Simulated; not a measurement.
## Ti$_{3}$AlC$_{2}$ in space group P6_3/mmc: the states at the Fermi level

The calculation's input:

```yaml
crystal:
  lattice:
    - [3.072, 0.0, 0.0]
    - [-1.536, 2.66043004, 0.0]
    - [0.0, 0.0, 18.73]
  atoms:
    - { symbol: Ti, position: [0.0, 0.0, 0.0] }
    - { symbol: Ti, position: [0.0, 0.0, 0.5] }
    - { symbol: Ti, position: [0.33333333, 0.66666667, 0.129] }
    - { symbol: Ti, position: [0.66666667, 0.33333333, 0.629] }
    - { symbol: Ti, position: [0.33333333, 0.66666667, 0.371] }
    - { symbol: Ti, position: [0.66666667, 0.33333333, 0.871] }
    - { symbol: Al, position: [0.0, 0.0, 0.25] }
    - { symbol: Al, position: [0.0, 0.0, 0.75] }
    - { symbol: C, position: [0.33333333, 0.66666667, 0.5701] }
    - { symbol: C, position: [0.66666667, 0.33333333, 0.0701] }
    - { symbol: C, position: [0.33333333, 0.66666667, 0.9299] }
    - { symbol: C, position: [0.66666667, 0.33333333, 0.4299] }
basis:
  ecutwfc: 420
kpoints:
  mp_grid: { grid: [18, 18, 2] }
hamiltonian:
  xc: pbe
  pseudopotentials: { kind: paw }
scf:
  occupations: { method: gaussian, width: 0.05 }
output:
  forces: true
  eigenvalues: true
  eigenstates:
    nscf_kmesh: { grid: [42, 42, 6] }
    top_band: c6
    de_dk: true
    localisation: true
  stress: true
checkpoint:
  write: ck
  compress: false
  write_wavefunctions: false
  write_every: 100000
```

Run with:

```sh
dft run input.yaml --threads 4 --pin off --max-ram 9216MiB --backend cpu --events-out ev --progress --plain --runs-dir out
```

Level of theory: DFT PBE, scalar-relativistic, plane waves, PAW; levels and slopes on a dense k mesh at the converged density. No spin polarisation. The levels come from a k mesh of 42×42×6 points. Cell and positions as given, without relaxation (largest force 0.6 eV/Å).

Part 1: The sheets

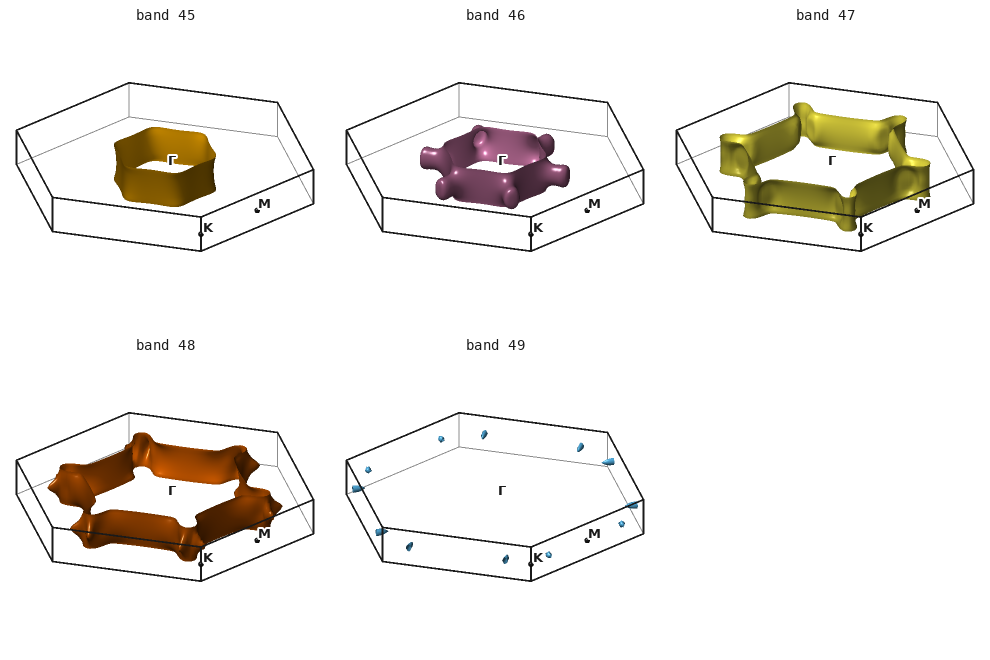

Fermi surface of this crystal. Each panel holds one band. The brighter face of a sheet looks towards empty states.

Summarise the topology of this Fermi surface.

Answer. Five bands cross the Fermi level; this is a quasi-two-dimensional metal.

Band 45: one open hole tube parallel to Γ–A.
Band 46: one open hole tube parallel to Γ–A.
Band 47: one open hole tube parallel to Γ–A.
Band 48: one open hole tube parallel to Γ–A.
Band 49: specks under 0.04 % of the zone, which the mesh doesn't resolve and which may come from the interpolation.
The shape of the surface of band 49 changes its kind within 0.03 eV of this level, so small parts may appear, vanish, join or separate.

What does the calculation give for N(E_F) and the Drude plasma frequency?

Answer. The density of states at the Fermi level is 3.9 states/eV per primitive cell. The intraband plasma frequencies along the cartesian axes x, y and z of the cell as given are 3.6, 3.6 and 1.2 eV.

Part 2: Cuts and bands

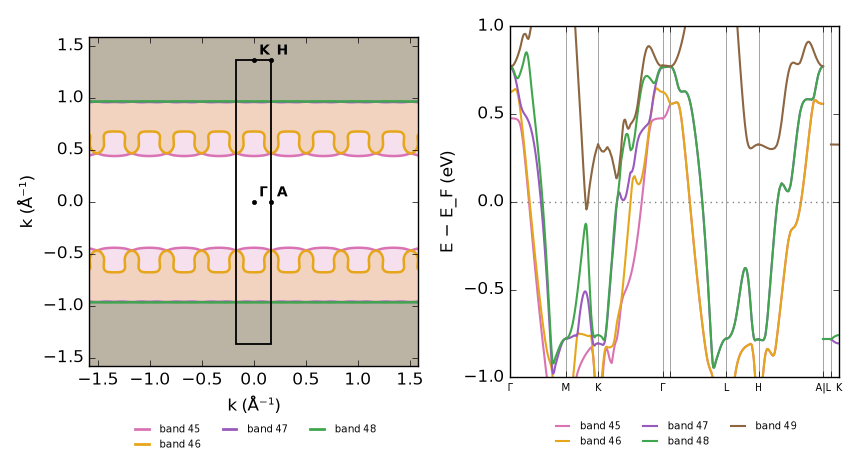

This crystal: cut through the Fermi surface in the plane through Γ, A and K, filled states shaded, and the bands that cross the Fermi level.

For each band, read its level at the labelled points (eV from the Fermi level).

Answer.
```tsv
band	Γ	A	K	H	M	L
band 45	+0.48	+0.56	below	below	below	below
band 46	+0.63	+0.56	below	below	below	below
band 47	+0.77	+0.77	−0.81	−0.78	−0.78	−0.78
band 48	+0.77	+0.77	−0.76	−0.78	−0.78	−0.78
band 49	+0.78	+0.77	+0.33	+0.33	above	above
```

Negative values are filled states; "above" and "below" lie outside the plotted window.

Part 3: Weight on the atoms

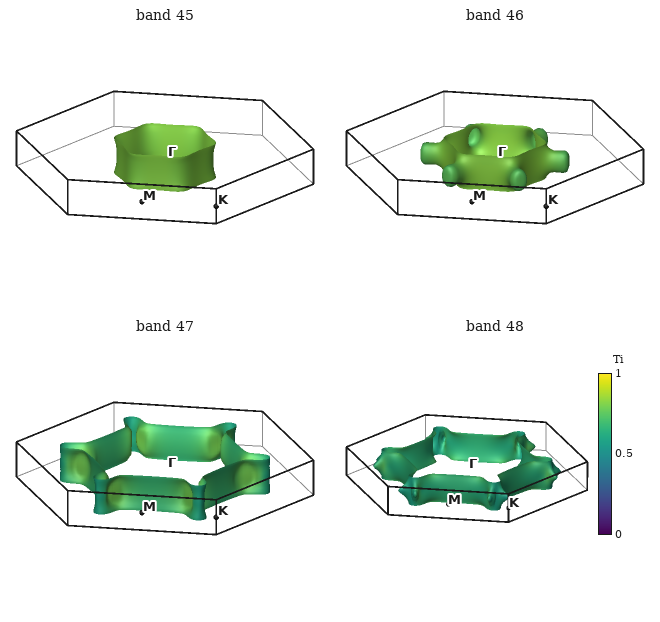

Fermi surface of this crystal (the four sheets of greatest area among five bands), coloured by the weight of the states on Ti (Voronoi cells).

How much Ti character do the sheets have, and what else?

Answer. Band 45: Ti (82 %) and C (16 %). Band 46: Ti (80 %) and C (15 %). Band 47: Ti (73 %), Al (15 %) and C (12 %). Band 48: Ti (66 %), Al (24 %) and C (10 %).

A magnetic state wasn't tried and may lie lower. Necks and pockets thinner than about two mesh steps aren't resolved, so separate pockets may in truth be joined.

The run (self-consistency and the dense mesh) took 2.6 min on 4 threads of Arm Neoverse N1, with other jobs on the host, peak memory 2.4 GiB.
